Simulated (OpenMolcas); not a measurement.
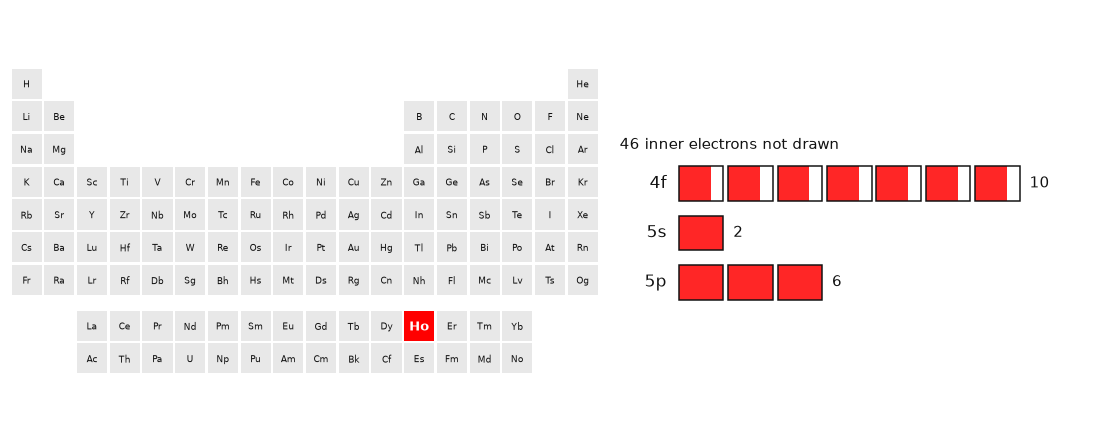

Left, the place of holmium in the periodic table; right, the outer shells of the leading configuration of the lowest level: a box for each of the 2l + 1 orbitals, shaded by the share of the shell that is filled, with the electron count at the right.

Multiconfigurational calculation: Ho³⁺ (part 1 of 2)

- system: Ho³⁺, among 6 point charges of −1.5 e at 2.79 Å, octahedron (Oh), whose field is part of the energies.
- method: state-averaged CASSCF, active space 10 electrons in the shell 4f, basis ANO-RCC-VDZP, DKH2 scalar Hamiltonian, spin-orbit coupling by RASSI with atomic mean-field integrals (OpenMolcas)

## Input file
```
&GATEWAY
Coord
1

Ho 0.0 0.0 0.0
Basis=ANO-RCC-VDZP
Group=XYZ
NoMove
AngMom=0.0 0.0 0.0
AMFI
XField
3 Angstrom 0
2.790000 0.000000 0.000000 -1.500000
0.000000 2.790000 0.000000 -1.500000
0.000000 0.000000 2.790000 -1.500000
&SEWARD
&RASSCF
FileOrb=start.orb
Symmetry=1
Spin=5
nActEl=10 0 0
Inactive=15 12
Ras2=0 7
CIRoot=35 35 1
SDav=35
CIMx=300
Iter=120 100
PrWF=0.3
OrbListing=Nothing
MaxOrb=0
>>> COPY $Project.JobIph JOB001
&RASSCF
FileOrb=start.orb
Symmetry=1
Spin=3
nActEl=10 0 0
Inactive=15 12
Ras2=0 7
CIRoot=162 162 1
SDav=210
CIMx=300
Iter=120 100
PrWF=0.3
OrbListing=Nothing
MaxOrb=0
CIOnly
>>> COPY $Project.JobIph JOB002
&RASSCF
FileOrb=start.orb
Symmetry=1
Spin=1
nActEl=10 0 0
Inactive=15 12
Ras2=0 7
CIRoot=162 162 1
SDav=196
CIMx=300
Iter=120 100
PrWF=0.3
OrbListing=Nothing
MaxOrb=0
CIOnly
>>> COPY $Project.JobIph JOB003
&RASSI
NrOfJobIphs=3 30 106 31
1 2 3 4 5 6 7 8 9 10 11 12 13 14 15 16 17 18 19 20 21 22 23 24 25 26 27
28 29 30
1 2 3 4 5 6 7 8 9 10 11 12 13 14 15 16 17 18 19 20 21 22 23 24 25 26 27
28 29 30 31 32 33 34 35 36 37 38 39 40 41 42 43 44 45 46 47 48 49 50 51
52 53 54 55 56 57 58 59 60 61 62 63 64 65 66 67 68 69 70 71 72 73 74 75
76 77 78 79 80 81 82 83 84 85 86 87 88 89 90 91 92 93 94 95 96 97 98 99
100 101 102 103 104 105 106
1 2 3 4 5 6 7 8 9 10 11 12 13 14 15 16 17 18 19 20 21 22 23 24 25 26 27
28 29 30 31
IphNames
JOB001
JOB002
JOB003
EJob
SpinOrbit
DIPRint=1.0
SOCoupling=1000.0
Subsets=2
Property=9
'ANGMOM' 1 'ANGMOM' 2 'ANGMOM' 3 'MLTPL  1' 1 'MLTPL  1' 2 'MLTPL  1' 3
'AMFI' 1 'AMFI' 2 'AMFI' 3
SOProperty=3
'ANGMOM' 1 'ANGMOM' 2 'ANGMOM' 3
```

The file start.orb holds starting orbitals from an earlier step. A driver script formed the levels outside the program, from RASSI's spin-orbit matrix and the active-space energies, averaged over the components of each term or state.

Run as:
```bash
OMP_NUM_THREADS=1 MOLCAS_MEM=2252 MOLCAS_PROJECT=a pymolcas a.inp > a.log  # once for each step of the input, in one work folder
```

## Log (extracts)
```
--- SEWARD ---
Basis set label: HO.ANO-RCC...7S6P4D2F1G.

      Electronic valence basis set:
      ------------------
      Associated Effective Charge  67.000000 au
      Associated Actual Charge     67.000000 au
      Nuclear Model: Point charge

      Shell  nPrim  nBasis  Cartesian Spherical Contaminant
         s      25       7        X
         p      22       6        X
         d      15       4                 X
         f      11       2                 X
         g       4       1                 X
                  Relativistic Douglas-Kroll-Hess integrals:
                    - DKH order of Hamiltonian: 2
                    - DKH order of Properties : 0
                  Atomic mean-field integrals
--- RASSCF ---
Wave function specifications:
      -----------------------------

      Number of closed shell electrons          54
      Number of electrons in active shells      10
      Max number of holes in RAS1 space          0
      Max nr of electrons in RAS3 space          0
      Number of inactive orbitals               27
      Number of active orbitals                  7
      Number of secondary orbitals              34
      Spin quantum number                      2.0
      State symmetry                             1
Orbital specifications:
      -----------------------

      Symmetry species                           1   2
                                                ag  au
      Frozen orbitals                            0   0
      Inactive orbitals                         15  12
      Active orbitals                            0   7
      RAS1 orbitals                              0   0
      RAS2 orbitals                              0   7
      RAS3 orbitals                              0   0
      Secondary orbitals                        21  13
      Deleted orbitals                           0   0
      Number of basis functions                 36  32
      Number of CSFs                            35
      Number of root(s) required                35
      Iter CI   SX   CI       RASSCF       Energy    max ROT     max BLB   max BLB  Level Ln srch  Step   QN
          iter iter root      energy       change     param      element    value   shift minimum  type update
 Nr of preliminary CI iterations:   1
      Total energies have been shifted. Add               -12000.00 au
        1   1    7    0  -608.46013167    0.00E+00  -6.72E-02   16  29 2  3.16E-01*  0.00   0.00    SX    NO
        2   1    8    0  -608.50224516   -4.21E-02*  7.25E-02   14  27 2 -3.02E-01*  0.00   0.00    SX    NO
        3   1    8    0  -608.49211701    1.01E-02*  7.10E-02   16  29 2  3.28E-01*  0.00   0.00    SX    NO
        4   1    8    0  -608.50215509   -1.00E-02*  7.16E-02   14  27 2 -2.98E-01*  0.00   0.00    SX    NO
        5   1    8    0  -608.49089585    1.13E-02* -2.23E-02   14  27 2  3.31E-01*  0.00   0.49    LS   YES
        6   1    7    0  -608.58668033   -9.58E-02* -2.56E-02   14  27 2  1.27E-01*  0.00   1.64    SX   YES
        7   1    8    0  -608.59322411   -6.54E-03* -2.09E-02   14  27 2 -9.70E-02*  0.00   0.56    SX   YES
        8   1    7    0  -608.59565527   -2.43E-03* -1.85E-02   14  27 2  8.66E-02*  0.00   0.53    SX   YES
        9   1    7    0  -608.59741243   -1.76E-03*  1.67E-02   14  27 2 -7.52E-02*  0.00   0.53    SX   YES
       10   1    7    0  -608.59825277   -8.40E-04*  1.55E-02   14  27 2  7.09E-02*  0.00   0.52    SX   YES
        ...
       26   1    7    0  -608.60116589    7.26E-06*  7.66E-03   14  27 2  4.75E-02*  0.00   0.50    SX   YES
       27   1    7    0  -608.60314993   -1.98E-03* -2.25E-03   14  27 2 -1.97E-02*  0.00   0.70    QN   YES
       28   1    5    0  -608.60357062   -4.21E-04*  1.13E-05   12  25 2  7.31E-05   0.00   1.00    QN   YES
       29   1    4    0  -608.60357062   -4.85E-09  -1.46E-06   12  25 2  7.11E-06   0.00   1.11    QN   YES
      Convergence after 29 iterations
       30   1    4    0  -608.60357062   -9.28E-11  -1.46E-06   16  22 2 -3.18E-07   0.00   1.11    QN   YES
      Natural orbitals and occupation numbers for root  1
      sym 2:   1.837008   1.000000   1.162992   1.162992   1.162991   1.837008   1.837009
      Natural orbitals and occupation numbers for root  2
      sym 2:   1.283450   1.692200   1.097172   1.302016   1.700552   1.518841   1.405769
      Natural orbitals and occupation numbers for root  3
      sym 2:   1.686256   1.695464   1.414942   1.280253   1.094225   1.529708   1.299152
::    RASSCF root number  1 Total energy: -12608.68475323
::    RASSCF root number  2 Total energy: -12608.68475071
::    RASSCF root number  3 Total energy: -12608.68475071
::    RASSCF root number  4 Total energy: -12608.68475071
::    RASSCF root number  5 Total energy: -12608.68474953
::    RASSCF root number  6 Total energy: -12608.68474953
::    RASSCF root number  7 Total energy: -12608.68440498
::    RASSCF root number  8 Total energy: -12608.68440498
::    RASSCF root number  9 Total energy: -12608.68440498
::    RASSCF root number 10 Total energy: -12608.68436329
::    RASSCF root number 11 Total energy: -12608.68436329
::    RASSCF root number 12 Total energy: -12608.68436329
::    RASSCF root number 13 Total energy: -12608.68430871
::    RASSCF root number 14 Total energy: -12608.60376432
::    RASSCF root number 15 Total energy: -12608.60376432
::    RASSCF root number 16 Total energy: -12608.60376432
::    RASSCF root number 17 Total energy: -12608.60357662
::    RASSCF root number 18 Total energy: -12608.60349708
::    RASSCF root number 19 Total energy: -12608.60349708
::    RASSCF root number 20 Total energy: -12608.60349708
::    RASSCF root number 21 Total energy: -12608.60322308
::    RASSCF root number 22 Total energy: -12608.55781212
::    RASSCF root number 23 Total energy: -12608.55781212
::    RASSCF root number 24 Total energy: -12608.55781212
::    RASSCF root number 25 Total energy: -12608.55725508
::    RASSCF root number 26 Total energy: -12608.55725508
::    RASSCF root number 27 Total energy: -12608.55701357
::    RASSCF root number 28 Total energy: -12608.55701357
::    RASSCF root number 29 Total energy: -12608.55701357
::    RASSCF root number 30 Total energy: -12608.55667338
--- RASSCF ---
Wave function specifications:
      -----------------------------

      Number of closed shell electrons          54
      Number of electrons in active shells      10
      Max number of holes in RAS1 space          0
      Max nr of electrons in RAS3 space          0
      Number of inactive orbitals               27
      Number of active orbitals                  7
      Number of secondary orbitals              34
      Spin quantum number                      1.0
      State symmetry                             1
Orbital specifications:
      -----------------------

      Symmetry species                           1   2
                                                ag  au
      Frozen orbitals                            0   0
      Inactive orbitals                         15  12
      Active orbitals                            0   7
      RAS1 orbitals                              0   0
      RAS2 orbitals                              0   7
      RAS3 orbitals                              0   0
      Secondary orbitals                        21  13
      Deleted orbitals                           0   0
      Number of basis functions                 36  32
      Number of CSFs                           210
      Number of root(s) required               162
      Iter CI   SX   CI       RASSCF       Energy    max ROT     max BLB   max BLB  Level Ln srch  Step   QN
          iter iter root      energy       change     param      element    value   shift minimum  type update
 Nr of preliminary CI iterations:   1
        1   1    0    0-12608.49354181    0.00E+00   0.00E+00   16  29 2 -1.02E-02*  0.00   0.00    SX    NO
      Natural orbitals and occupation numbers for root  1
      sym 2:   1.441108   1.437568   1.433345   1.428646   1.442603   1.408703   1.408027
      Natural orbitals and occupation numbers for root  2
      sym 2:   1.410389   1.433317   1.441062   1.439298   1.428758   1.410951   1.436225
      Natural orbitals and occupation numbers for root  3
      sym 2:   1.442780   1.433325   1.409508   1.428516   1.408237   1.437456   1.440179
::    RASSCF root number  1 Total energy: -12608.58813453
::    RASSCF root number  2 Total energy: -12608.58813453
::    RASSCF root number  3 Total energy: -12608.58813453
::    RASSCF root number  4 Total energy: -12608.58813356
::    RASSCF root number  5 Total energy: -12608.58813356
::    RASSCF root number  6 Total energy: -12608.58813356
::    RASSCF root number  7 Total energy: -12608.58808774
::    RASSCF root number  8 Total energy: -12608.58808257
::    RASSCF root number  9 Total energy: -12608.58808257
::    RASSCF root number 10 Total energy: -12608.58808257
::    RASSCF root number 11 Total energy: -12608.58807907
::    RASSCF root number 12 Total energy: -12608.58807907
::    RASSCF root number 13 Total energy: -12608.58806857
::    RASSCF root number 14 Total energy: -12608.58806857
::    RASSCF root number 15 Total energy: -12608.58806857
::    RASSCF root number 16 Total energy: -12608.56140477
::    RASSCF root number 17 Total energy: -12608.56140477
::    RASSCF root number 18 Total energy: -12608.56140477
::    RASSCF root number 19 Total energy: -12608.56132990
::    RASSCF root number 20 Total energy: -12608.56132990
::    RASSCF root number 21 Total energy: -12608.56132990
::    RASSCF root number 22 Total energy: -12608.56105379
::    RASSCF root number 23 Total energy: -12608.56105379
::    RASSCF root number 24 Total energy: -12608.56100107
::    RASSCF root number 25 Total energy: -12608.56100107
::    RASSCF root number 26 Total energy: -12608.56100107
::    RASSCF root number 27 Total energy: -12608.55104572
::    RASSCF root number 28 Total energy: -12608.55104572
::    RASSCF root number 29 Total energy: -12608.55104572
::    RASSCF root number 30 Total energy: -12608.55104245
--- RASSCF ---
Wave function specifications:
      -----------------------------

      Number of closed shell electrons          54
      Number of electrons in active shells      10
      Max number of holes in RAS1 space          0
      Max nr of electrons in RAS3 space          0
      Number of inactive orbitals               27
      Number of active orbitals                  7
      Number of secondary orbitals              34
      Spin quantum number                      0.0
      State symmetry                             1
Orbital specifications:
      -----------------------

      Symmetry species                           1   2
                                                ag  au
      Frozen orbitals                            0   0
      Inactive orbitals                         15  12
      Active orbitals                            0   7
      RAS1 orbitals                              0   0
      RAS2 orbitals                              0   7
      RAS3 orbitals                              0   0
      Secondary orbitals                        21  13
      Deleted orbitals                           0   0
      Number of basis functions                 36  32
      Number of CSFs                           196
      Number of root(s) required               162
      Iter CI   SX   CI       RASSCF       Energy    max ROT     max BLB   max BLB  Level Ln srch  Step   QN
          iter iter root      energy       change     param      element    value   shift minimum  type update
 Nr of preliminary CI iterations:   1
        1   1    0    0-12608.41193255    0.00E+00   0.00E+00   16  29 2 -1.76E-02*  0.00   0.00    SX    NO
      Natural orbitals and occupation numbers for root  1
      sym 2:   1.463580   1.309894   1.262242   1.365202   1.371064   1.614470   1.613548
      Natural orbitals and occupation numbers for root  2
      sym 2:   1.537139   1.171503   1.580725   1.231115   1.698133   1.327276   1.454108
      Natural orbitals and occupation numbers for root  3
      sym 2:   1.580131   1.177393   1.536938   1.225502   1.327589   1.698789   1.453658
::    RASSCF root number  1 Total energy: -12608.52918337
::    RASSCF root number  2 Total energy: -12608.52918337
::    RASSCF root number  3 Total energy: -12608.52918337
::    RASSCF root number  4 Total energy: -12608.52918296
::    RASSCF root number  5 Total energy: -12608.52918296
::    RASSCF root number  6 Total energy: -12608.52916641
::    RASSCF root number  7 Total energy: -12608.52916641
::    RASSCF root number  8 Total energy: -12608.52916641
::    RASSCF root number  9 Total energy: -12608.52914502
::    RASSCF root number 10 Total energy: -12608.52914502
::    RASSCF root number 11 Total energy: -12608.52914502
::    RASSCF root number 12 Total energy: -12608.52907017
::    RASSCF root number 13 Total energy: -12608.52905225
::    RASSCF root number 14 Total energy: -12608.52905225
::    RASSCF root number 15 Total energy: -12608.52905225
::    RASSCF root number 16 Total energy: -12608.52904641
::    RASSCF root number 17 Total energy: -12608.52904641
::    RASSCF root number 18 Total energy: -12608.51170612
::    RASSCF root number 19 Total energy: -12608.51170612
::    RASSCF root number 20 Total energy: -12608.51170612
::    RASSCF root number 21 Total energy: -12608.51128812
::    RASSCF root number 22 Total energy: -12608.51128812
::    RASSCF root number 23 Total energy: -12608.49851974
::    RASSCF root number 24 Total energy: -12608.49824438
::    RASSCF root number 25 Total energy: -12608.49824438
::    RASSCF root number 26 Total energy: -12608.49824438
::    RASSCF root number 27 Total energy: -12608.49804119
::    RASSCF root number 28 Total energy: -12608.49804119
::    RASSCF root number 29 Total energy: -12608.49752401
::    RASSCF root number 30 Total energy: -12608.49752401
```

(Continued in part 2.) Outcome of the run: converged.

Timing: the OpenMolcas run behind this needed 59 s (wall time) on one thread (processor not recorded).
